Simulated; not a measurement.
# F_i in LiNbF₆: formation energy and charge states

An F interstitial, placed in a void with 5 neighbours (F_i) in LiNbF₆ (R3̄), in a supercell of 64 atoms, by PBEsol. Formation energies are given with chemical potentials of the pure elements. For F this is the F-rich limit, where the defect costs the least; other conditions shift all charge states alike. The solid line is the lowest formation energy, dotted lines continue each charge state, and the slope is the charge.

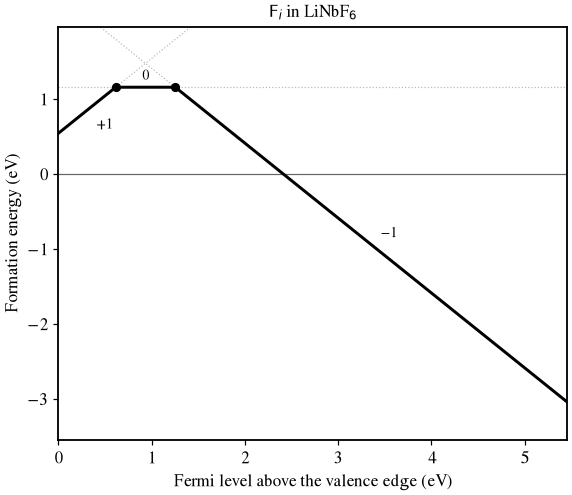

From the valence edge to the conduction edge the lowest charge state goes +1 → 0 → −1. The transition levels are ε(+1/0) = 0.62 eV and ε(0/−1) = 1.25 eV above the valence edge. The formation energy is negative above about 2.4 eV; the crystal would take up the defect until the Fermi level leaves that range.

Charge states from +1 to −1 were run. Only this site was run; in some charge states another one may be lower. The corrections for finite cell size reach 0.39 eV. The gap of 5.46 eV is that of PBEsol, which is as a rule too small; with a hybrid functional levels can move by an eV or more too. Whether LiNbF₆ takes this structure at room conditions isn't tested here.

Unless a measurement is named, the values are calculated.

Wall times in the study that this comes from, which may hold more runs than are used here, all on 4 threads of Arm Neoverse V2, shared host:

| run | level | formula | atoms | charge | k-mesh | cutoff | runs | wall time |
| --- | --- | --- | --- | --- | --- | --- | --- | --- |
| relaxation of atoms | PBEsol | Li8Nb8F49 | 65 | -1 | 1×1×1 | 420 eV | 1 | 2.9 min |
| relaxation of atoms | PBEsol, spin-polarised | Li8Nb8F49 | 65 | 0 | 1×1×1 | 420 eV | 1 | 5.1 min |
| relaxation of atoms | PBEsol | Li8Nb8F49 | 65 | +1 | 1×1×1 | 420 eV | 1 | 4.5 min |
| relaxation of atoms | PBEsol, spin-polarised | Li8Nb8F49 | 65 | -1 | 1×1×1 | 420 eV | 1 | 13 min |
| relaxation of atoms | PBEsol | LiNbF6 | 64 | 0 | 1×1×1 | 420 eV | 1 | 13 s |
| SCF and bands | PBEsol | LiNbF6 | 8 | 0 | 6×6×6 | 420 eV | 2 | 7.3 to 7.9 s each |
| SCF, from a saved state | PBEsol | Li8Nb8F49 | 65 | -1 | 2×2×2 | 420 eV | 1 | 73 s |
| SCF, from a saved state | PBEsol, spin-polarised | Li8Nb8F49 | 65 | 0 | 2×2×2 | 420 eV | 3 | 3.7 to 4.6 min each |
| SCF and fields at the nuclei, from a saved state | PBEsol, spin-polarised | Li8Nb8F49 | 65 | 0 | 2×2×2 | 420 eV | 1 | 2.2 min |
| SCF, from a saved state | PBEsol | Li8Nb8F49 | 65 | +1 | 2×2×2 | 420 eV | 1 | 76 s |
| SCF and fields at the nuclei, from a saved state | PBEsol, spin-polarised | Li8Nb8F49 | 65 | -1 | 2×2×2 | 420 eV | 1 | 6.7 min |
| SCF | PBEsol | LiNbF6 | 64 | 0 | 2×2×2 | 420 eV | 1 | 17 s |
| place-levels (post-processing) | PBEsol | Li8Nb8F49 | 65 | 0 | – | – | 1 | 0.45 s |

Each time is that of one step. Some steps read the files of earlier runs, which need not all be listed here.
